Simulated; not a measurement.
# Run report: C2H9BSi, geometry relaxation

C2H9BSi, computed with RKS PBE0-D4/def2-TZVP.

Figures and captions count atoms from 1; the log counts them from 0 in places.

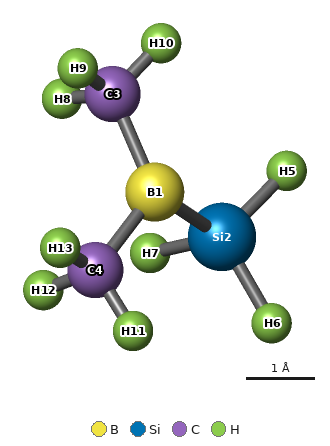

*The structure as given in the input (ball-and-stick view, seen at a tilt; atoms are numbered from 1 in the order of the input).*

Bond lengths as drawn: B–C 1.60 Å, B–Si 2.05 Å, C–H 1.09 Å and H–Si 1.49 Å.

Summary:

- outcome: converged
- total energy: −10768.7867 eV
- mean-field energy: −10768.5871 eV
- dispersion energy: −0.1996 eV
- SCF solution under orbital rotations: stable
- largest force (length of the vector) at the end: 0.002 eV/Å
- dipole moment: 1.32 D
- hardware: 8 threads of Intel Xeon @ 2.50GHz, 31 GiB of memory available, shared host
- wall time: 13 s (CPU time 79 s)
- peak memory: 0.6 GiB

Input file:
```yaml
crystal:
  periodic: [false, false, false]
  atoms:
    - {symbol: B, position_ang: [-0.179278, 0.242850, -0.103585]}
    - {symbol: Si, position_ang: [1.580776, -0.217734, 0.843972]}
    - {symbol: C, position_ang: [-0.154606, -0.191568, -1.647143]}
    - {symbol: C, position_ang: [-1.453085, -0.102099, 0.807613]}
    - {symbol: H, position_ang: [2.809794, 0.219201, 0.119080]}
    - {symbol: H, position_ang: [1.685625, 0.292290, 2.242435]}
    - {symbol: H, position_ang: [1.597591, -1.707230, 0.904087]}
    - {symbol: H, position_ang: [-0.065052, -1.281429, -1.697521]}
    - {symbol: H, position_ang: [-1.077509, 0.067641, -2.175489]}
    - {symbol: H, position_ang: [0.684801, 0.216864, -2.216355]}
    - {symbol: H, position_ang: [-1.438321, 0.363654, 1.796689]}
    - {symbol: H, position_ang: [-1.476798, -1.184059, 0.972423]}
    - {symbol: H, position_ang: [-2.401363, 0.158343, 0.326959]}
basis:
  gaussian: {orbitals: def2-TZVP}
hamiltonian: {xc: pbe0, dispersion: d4}
relax: {f_tol: 0.005, max_steps: 200}
```

Launched with:
```bash
dft run in.yaml --threads 8 --pin off --events-out ev --progress --plain --max-ram 19148MiB
```

What the program printed:
```
Functional definition: PBE0
  name "PBE0"
  cite "Adamo & Barone, J. Chem. Phys. 110, 6158 (1999) doi:10.1063/1.478522"
  cite "Perdew, Burke & Ernzerhof, Phys. Rev. Lett. 77, 3865 (1996) doi:10.1103/PhysRevLett.77.3865"
  parent pbe
  parameter a = 0.25
  parameter kappa = 0.804
  parameter beta = 0.06672455060314922
  exchange = (1 - a)*pbe_x(kappa = kappa, mu = beta*pi^2/3) + a*exact_x
  correlation = pbe_c(beta = beta)
1193 factors; their error is unknown
mean field evaluation 1: about -10759.0185 eV, gradient 6.3e1 eV
mean field evaluation 2: about -10756.3931 eV, gradient 6.7e1 eV
mean field evaluation 4: about -10768.1071 eV, gradient 2.1e0 eV
mean field evaluation 8: about -10768.1167 eV, gradient 1.1e-1 eV
mean field evaluation 16: about -10768.1374 eV, gradient 1.8e-4 eV
mean field -10768.13739555 eV, -395.7217503806 hartree, gradient 1.5e-5 eV, S^2 0.000000; 0 other end points of the search recorded, 0 dependent functions left out
the calculation of the forces begins
reference -10768.13743092 eV, -395.7217516807 hartree; 20, 20 occupied and 164, 164 virtual orbitals, 1193 factors
relax step   1: F+E_penalty+E_count = -10768.34002985 eV  Δ(F+E_penalty+E_count) = +0.000e0 eV  max|allowed force component| = 3.037e0 eV/Å  Δτ_max = 0.0000 Å  (28 SCF iters, accepted)
these checks for a lower state are left out or cut short: starts, cluster_reference, orbital_swaps, neighbouring_geometries, increment
1193 factors; their error is unknown
mean field -10768.47303390 eV, -395.7340848627 hartree, gradient 1.9e-5 eV, S^2 0.000000; 0 other end points of the search recorded, 0 dependent functions left out
the calculation of the forces begins
reference -10768.47306935 eV, -395.7340861653 hartree; 20, 20 occupied and 164, 164 virtual orbitals, 1193 factors
relax step   2: F+E_penalty+E_count = -10768.67405257 eV  Δ(F+E_penalty+E_count) = -3.340e-1 eV  max|allowed force component| = 6.450e-1 eV/Å  Δτ_max = 0.1947 Å  (28 SCF iters, accepted)
these checks for a lower state are left out or cut short: starts, cluster_reference, orbital_swaps, neighbouring_geometries, increment
1193 factors; their error is unknown
mean field evaluation 32: about -10768.5348 eV, gradient 1.5e-5 eV
mean field -10768.53475725 eV, -395.7363531537 hartree, gradient 1.5e-5 eV, S^2 0.000000; 0 other end points of the search recorded, 0 dependent functions left out
the calculation of the forces begins
reference -10768.53479278 eV, -395.7363544596 hartree; 20, 20 occupied and 164, 164 virtual orbitals, 1193 factors
relax step   3: F+E_penalty+E_count = -10768.73547206 eV  Δ(F+E_penalty+E_count) = -6.142e-2 eV  max|allowed force component| = 3.589e-1 eV/Å  Δτ_max = 0.1096 Å  (29 SCF iters, accepted)
these checks for a lower state are left out or cut short: starts, cluster_reference, orbital_swaps, neighbouring_geometries, increment
1193 factors; their error is unknown
mean field -10768.56450779 eV, -395.7374464660 hartree, gradient 1.0e-5 eV, S^2 0.000000; 0 other end points of the search recorded, 0 dependent functions left out
the calculation of the forces begins
reference -10768.56454332 eV, -395.7374477718 hartree; 20, 20 occupied and 164, 164 virtual orbitals, 1193 factors
relax step   4: F+E_penalty+E_count = -10768.76497929 eV  Δ(F+E_penalty+E_count) = -2.951e-2 eV  max|allowed force component| = 4.384e-1 eV/Å  Δτ_max = 0.1999 Å  (29 SCF iters, accepted)
these checks for a lower state are left out or cut short: starts, cluster_reference, orbital_swaps, neighbouring_geometries, increment
1193 factors; their error is unknown
mean field -10768.58583479 eV, -395.7382302187 hartree, gradient 9.1e-6 eV, S^2 0.000000; 0 other end points of the search recorded, 0 dependent functions left out
the calculation of the forces begins
reference -10768.58587038 eV, -395.7382315267 hartree; 20, 20 occupied and 164, 164 virtual orbitals, 1193 factors
relax step   5: F+E_penalty+E_count = -10768.78531800 eV  Δ(F+E_penalty+E_count) = -2.034e-2 eV  max|allowed force component| = 9.046e-2 eV/Å  Δτ_max = 0.1542 Å  (29 SCF iters, accepted)
these checks for a lower state are left out or cut short: starts, cluster_reference, orbital_swaps, neighbouring_geometries, increment
1193 factors; their error is unknown
mean field -10768.58689683 eV, -395.7382692482 hartree, gradient 1.2e-5 eV, S^2 0.000000; 0 other end points of the search recorded, 0 dependent functions left out
the calculation of the forces begins
reference -10768.58693241 eV, -395.7382705555 hartree; 20, 20 occupied and 164, 164 virtual orbitals, 1193 factors
relax step   6: F+E_penalty+E_count = -10768.78654150 eV  Δ(F+E_penalty+E_count) = -1.224e-3 eV  max|allowed force component| = 4.359e-2 eV/Å  Δτ_max = 0.0113 Å  (30 SCF iters, accepted)
these checks for a lower state are left out or cut short: starts, cluster_reference, orbital_swaps, neighbouring_geometries, increment
1193 factors; their error is unknown
mean field -10768.58698536 eV, -395.7382725017 hartree, gradient 1.1e-5 eV, S^2 0.000000; 0 other end points of the search recorded, 0 dependent functions left out
the calculation of the forces begins
reference -10768.58702094 eV, -395.7382738089 hartree; 20, 20 occupied and 164, 164 virtual orbitals, 1193 factors
relax step   7: F+E_penalty+E_count = -10768.78665234 eV  Δ(F+E_penalty+E_count) = -1.108e-4 eV  max|allowed force component| = 5.660e-3 eV/Å  Δτ_max = 0.0044 Å  (30 SCF iters, accepted)
these checks for a lower state are left out or cut short: starts, cluster_reference, orbital_swaps, neighbouring_geometries, increment
1193 factors; their error is unknown
mean field evaluation 64: about -10768.5870 eV, gradient 1.4e-4 eV
mean field -10768.58703739 eV, -395.7382744137 hartree, gradient 1.1e-5 eV, S^2 0.000000; 0 other end points of the search recorded, 0 dependent functions left out
the calculation of the forces begins
reference -10768.58707296 eV, -395.7382757210 hartree; 20, 20 occupied and 164, 164 virtual orbitals, 1193 factors
relax step   8: F+E_penalty+E_count = -10768.78667025 eV  Δ(F+E_penalty+E_count) = -1.791e-5 eV  max|allowed force component| = 2.172e-3 eV/Å  Δτ_max = 0.0022 Å  (30 SCF iters, accepted)
```

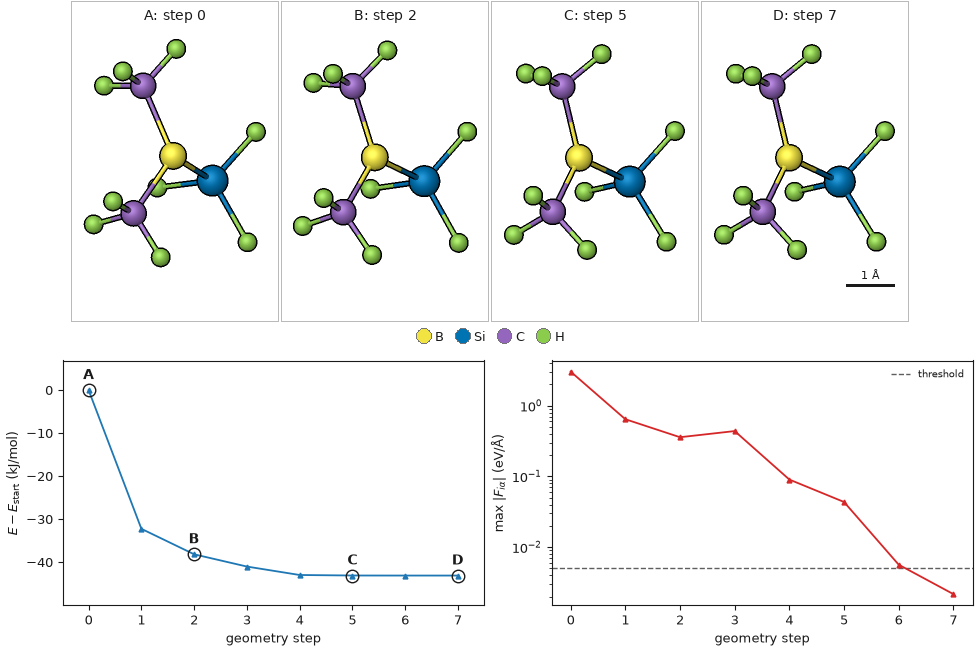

*Frames of the relaxation (ball-and-stick view, seen at a tilt) above the curves, on which the letters mark them (the first geometry is step 0 here and step 1 in the log).*

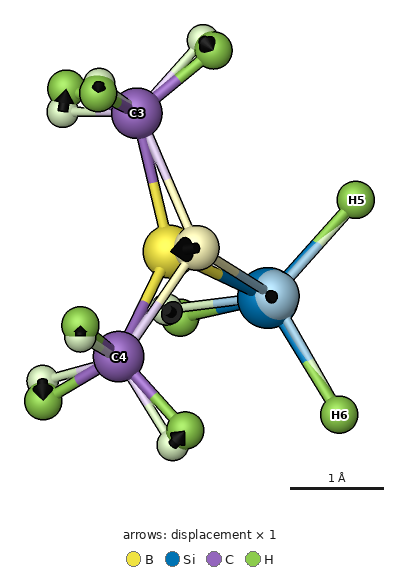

*Start (faint) and end (solid) with the displacements as black arrows, at true length (ball-and-stick view, seen at a tilt). The two geometries are laid on each other by the best rigid fit.*

After 7 geometry steps the energy has fallen by 43.1 kJ/mol. The largest force component goes from 3 to 0.0022 eV/Å. B1 moves most after the best rigid fit: 0.38 Å. By element the largest moves are B 0.38 Å, H 0.36 Å, Si 0.12 Å, C 0.05 Å. Distances before and after: B1–C3 1.604 → 1.562 Å, B1–Si2 2.051 → 2.035 Å, C3–H8 1.095 → 1.101 Å, Si2–H7 1.491 → 1.495 Å. Among the angles that change: Si2–B1–C3 111.8° → 118.9°, B1–Si2–H7 104.6° → 108.6°. (Atoms are counted from 1 in the order of the input.)

```
1193 factors; their error is unknown
mean field -10768.58703739 eV, -395.7382744137 hartree, gradient 6.3e-5 eV, S^2 0.000000; 1 other end points of the search recorded, 0 dependent functions left out
the calculation of the forces begins
reference -10768.58707296 eV, -395.7382757210 hartree; 20, 20 occupied and 164, 164 virtual orbitals, 1193 factors
Total energy: -10768.78670582 eV, -395.7456120931 hartree
Atom 0 at    -0.169604    -0.139970    -0.084628 Å, force    -0.000628     0.002172    -0.000294 eV/Å
Atom 1 at     1.619422    -0.325121     0.868395 Å, force     0.000346    -0.000910     0.000433 eV/Å
Atom 2 at    -0.201181    -0.183930    -1.645550 Å, force    -0.000458     0.000020    -0.000984 eV/Å
Atom 3 at    -1.477703    -0.096495     0.767696 Å, force    -0.001171    -0.001352    -0.001182 eV/Å
Atom 4 at     2.761100     0.236012     0.089587 Å, force    -0.000241     0.000089    -0.000109 eV/Å
Atom 5 at     1.634192     0.307523     2.219078 Å, force     0.000076    -0.000002     0.000110 eV/Å
Atom 6 at     1.904964    -1.779356     1.068262 Å, force     0.000525     0.000020     0.000284 eV/Å
Atom 7 at     0.006313    -1.225929    -1.935596 Å, force     0.000380    -0.000934     0.000191 eV/Å
Atom 8 at    -1.160286     0.091271    -2.091767 Å, force     0.000088     0.000204    -0.000069 eV/Å
Atom 9 at     0.599445     0.396889    -2.112686 Å, force     0.000875     0.000300    -0.000327 eV/Å
Atom 10 at    -1.396135     0.537399     1.655499 Å, force     0.000755     0.000338     0.000364 eV/Å
Atom 11 at    -1.629218    -1.112311     1.165244 Å, force    -0.000042    -0.000408     0.000689 eV/Å
Atom 12 at    -2.378732     0.170745     0.209632 Å, force    -0.000506     0.000462     0.000894 eV/Å
Dipole moment:    -0.242861    -0.000022    -0.128369 e Å
```

Trajectory as extended XYZ (Å, eV, eV/Å), 8 frames, from step=1 to step=8:
```
13
Properties=species:S:1:pos:R:3:forces:R:3 step=1 energy=-10768.34003
B    -0.1793    0.2429   -0.1036    0.1363  -3.0368   0.1825
Si    1.5808   -0.2177    0.8440    0.0428   0.9363  -0.0110
C    -0.1546   -0.1916   -1.6471   -0.3927   1.3603   0.3000
C    -1.4531   -0.1021    0.8076    0.0672   1.3287  -0.5706
H     2.8098    0.2192    0.1191    0.0293  -0.0696   0.0144
H     1.6856    0.2923    2.2424    0.0264  -0.0692   0.0200
H     1.5976   -1.7072    0.9041   -0.0765  -0.0437  -0.0389
H    -0.0651   -1.2814   -1.6975    0.0254  -0.0801   0.2733
H    -1.0775    0.0676   -2.1755   -0.0468  -0.0706  -0.0886
H     0.6848    0.2169   -2.2164    0.0218  -0.0465   0.0237
H    -1.4383    0.3637    1.7967    0.0305  -0.0472   0.0075
H    -1.4768   -1.1841    0.9724    0.2379  -0.0947  -0.1276
H    -2.4014    0.1583    0.3270   -0.1016  -0.0668   0.0152
13
Properties=species:S:1:pos:R:3:forces:R:3 step=2 energy=-10768.67405
B    -0.1579    0.0502   -0.0853   -0.4114  -0.2178  -0.2098
Si    1.6214   -0.1864    0.8643   -0.2647  -0.0587  -0.1375
C    -0.1731   -0.1758   -1.6613   -0.0675   0.3045   0.6450
C    -1.4747   -0.0861    0.7993    0.5036   0.2649  -0.4353
H     2.8404    0.2253    0.1178    0.0146   0.0390   0.0062
H     1.7020    0.2994    2.2681    0.0151   0.0391   0.0066
H     1.6041   -1.6829    0.9067    0.1937  -0.0570   0.1045
H    -0.0754   -1.2679   -1.7200    0.0229  -0.1583  -0.1256
H    -1.0994    0.0834   -2.1816   -0.0152   0.0184   0.0986
H     0.6796    0.2336   -2.2098   -0.0281  -0.0151   0.0913
H    -1.4353    0.3798    1.7877    0.0593  -0.0211  -0.0737
H    -1.5008   -1.1696    0.9757   -0.0954  -0.1501   0.0985
H    -2.4183    0.1737    0.3114    0.0733   0.0123  -0.0688
13
Properties=species:S:1:pos:R:3:forces:R:3 step=3 energy=-10768.73547
B    -0.1527   -0.0021   -0.0806   -0.3194  -0.0400  -0.1675
Si    1.6269   -0.2110    0.8682   -0.0932  -0.2073  -0.0418
C    -0.1909   -0.1770   -1.6470    0.0131   0.0786   0.3589
C    -1.4730   -0.0887    0.7767    0.3059   0.0582  -0.1953
H     2.8361    0.2334    0.1223   -0.0124   0.0472  -0.0205
H     1.7038    0.3071    2.2617   -0.0221   0.0479  -0.0013
H     1.6978   -1.7090    0.9573    0.1235   0.0513   0.0636
H    -0.0842   -1.2688   -1.7623    0.0102   0.0060  -0.1066
H    -1.1304    0.1006   -2.1333    0.0073   0.0041   0.0682
H     0.6490    0.2647   -2.1886   -0.0090  -0.0285   0.0286
H    -1.4340    0.4088    1.7487    0.0178  -0.0304  -0.0219
H    -1.5405   -1.1683    0.9923   -0.0821   0.0124   0.0680
H    -2.3954    0.1871    0.2577    0.0604   0.0005  -0.0324
13
Properties=species:S:1:pos:R:3:forces:R:3 step=4 energy=-10768.76498
B    -0.1493   -0.0649   -0.0765    0.1856  -0.4384   0.1140
Si    1.6297   -0.2950    0.8727   -0.0146   0.1889  -0.0147
C    -0.1884   -0.1830   -1.6293   -0.2033   0.1206  -0.1387
C    -1.4572   -0.0957    0.7691   -0.2253   0.1220  -0.0966
H     2.7648    0.2782    0.0906    0.0398  -0.0875   0.0364
H     1.6395    0.3517    2.2182    0.0498  -0.0884   0.0170
H     1.8660   -1.7668    1.0485    0.0299   0.1258   0.0116
H    -0.1071   -1.2565   -1.8544    0.0095  -0.0910   0.0698
H    -1.1335    0.1442   -2.0700   -0.0202   0.0383  -0.0664
H     0.6420    0.2734   -2.1687    0.0755   0.0813   0.0402
H    -1.4212    0.4160    1.7312    0.0778   0.0813   0.0353
H    -1.6291   -1.1516    1.0244    0.0605  -0.0943  -0.0262
H    -2.3436    0.2267    0.2172   -0.0651   0.0413   0.0182
13
Properties=species:S:1:pos:R:3:forces:R:3 step=5 energy=-10768.78532
B    -0.1684   -0.1517   -0.0835   -0.0905   0.0498  -0.0500
Si    1.6181   -0.3279    0.8678    0.0304   0.0757   0.0133
C    -0.1972   -0.1871   -1.6497   -0.0182  -0.0107   0.0825
C    -1.4791   -0.0989    0.7736    0.0578  -0.0162  -0.0603
H     2.7563    0.2396    0.0861   -0.0138  -0.0157   0.0103
H     1.6295    0.3131    2.2160    0.0007  -0.0173  -0.0161
H     1.9071   -1.7768    1.0702    0.0250  -0.0651   0.0160
H     0.0091   -1.2269   -1.9509   -0.0070   0.0234   0.0157
H    -1.1567    0.0944   -2.0924    0.0168  -0.0077  -0.0021
H     0.6046    0.3981   -2.1120   -0.0258  -0.0147   0.0268
H    -1.3918    0.5363    1.6612    0.0072  -0.0169  -0.0356
H    -1.6424   -1.1129    1.1731    0.0097   0.0225  -0.0160
H    -2.3767    0.1775    0.2135    0.0076  -0.0071   0.0154
13
Properties=species:S:1:pos:R:3:forces:R:3 step=6 energy=-10768.78654
B    -0.1679   -0.1423   -0.0836   -0.0436   0.0048  -0.0232
Si    1.6190   -0.3251    0.8682    0.0315  -0.0018   0.0167
C    -0.2008   -0.1850   -1.6447    0.0058   0.0038  -0.0247
C    -1.4770   -0.0973    0.7676   -0.0166   0.0052   0.0181
H     2.7604    0.2363    0.0886   -0.0045  -0.0027   0.0022
H     1.6339    0.3093    2.2184   -0.0008  -0.0031  -0.0048
H     1.9052   -1.7790    1.0693    0.0011   0.0010   0.0006
H     0.0077   -1.2254   -1.9398    0.0007  -0.0025   0.0109
H    -1.1597    0.0907   -2.0916    0.0004  -0.0010   0.0121
H     0.5988    0.3975   -2.1120    0.0008   0.0006   0.0066
H    -1.3952    0.5358    1.6562    0.0060   0.0004  -0.0028
H    -1.6338   -1.1120    1.1658    0.0091  -0.0030  -0.0053
H    -2.3779    0.1733    0.2107    0.0100  -0.0018  -0.0064
13
Properties=species:S:1:pos:R:3:forces:R:3 step=7 energy=-10768.78665
B    -0.1693   -0.1403   -0.0844   -0.0033  -0.0009  -0.0019
Si    1.6193   -0.3252    0.8683    0.0025   0.0008   0.0014
C    -0.2012   -0.1844   -1.6452    0.0022   0.0049   0.0054
C    -1.4776   -0.0967    0.7675    0.0056   0.0044  -0.0013
H     2.7605    0.2356    0.0886    0.0008  -0.0005   0.0013
H     1.6338    0.3083    2.2186    0.0016  -0.0006   0.0000
H     1.9043   -1.7794    1.0687    0.0020  -0.0009   0.0011
H     0.0077   -1.2260   -1.9354   -0.0003  -0.0001  -0.0030
H    -1.1610    0.0903   -2.0901    0.0001  -0.0018  -0.0057
H     0.5986    0.3982   -2.1116   -0.0007  -0.0022  -0.0034
H    -1.3951    0.5368    1.6556   -0.0032  -0.0020   0.0012
H    -1.6299   -1.1128    1.1639   -0.0026   0.0002   0.0015
H    -2.3775    0.1724    0.2087   -0.0047  -0.0014   0.0033
13
Properties=species:S:1:pos:R:3:forces:R:3 step=8 energy=-10768.78667
B    -0.1696   -0.1400   -0.0846   -0.0006   0.0022  -0.0003
Si    1.6194   -0.3251    0.8684    0.0003  -0.0009   0.0004
C    -0.2012   -0.1839   -1.6456   -0.0005   0.0000  -0.0010
C    -1.4777   -0.0965    0.7677   -0.0012  -0.0014  -0.0012
H     2.7611    0.2360    0.0896   -0.0002   0.0001  -0.0001
H     1.6342    0.3075    2.2191    0.0001   0.0000   0.0001
H     1.9050   -1.7794    1.0683    0.0005   0.0000   0.0003
H     0.0063   -1.2259   -1.9356    0.0004  -0.0009   0.0002
H    -1.1603    0.0913   -2.0918    0.0001   0.0002  -0.0001
H     0.5994    0.3969   -2.1127    0.0009   0.0003  -0.0003
H    -1.3961    0.5374    1.6555    0.0008   0.0003   0.0004
H    -1.6292   -1.1123    1.1652    0.0000  -0.0004   0.0007
H    -2.3787    0.1707    0.2096   -0.0005   0.0005   0.0009
```

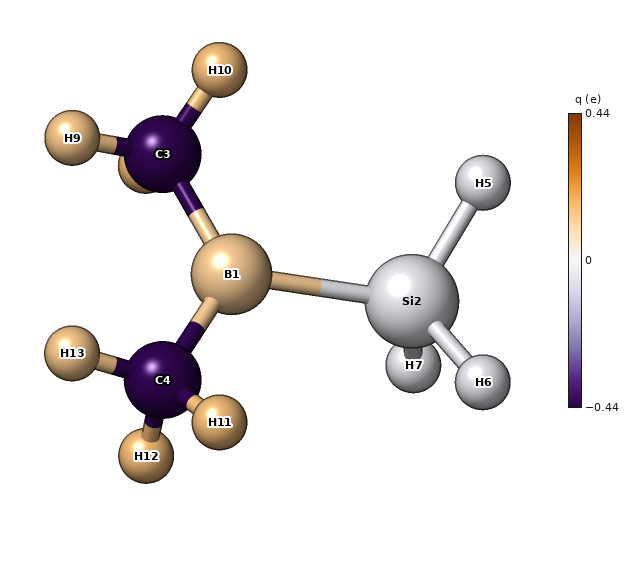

*Mulliken charges, as the colour of each atom (ball-and-stick view, seen at a tilt; atoms are numbered from 1 in the order of the input; Mulliken charges depend strongly on the basis).*

By element: B +0.12, Si −0.03, C −0.42 and H −0.03 to +0.15 e.
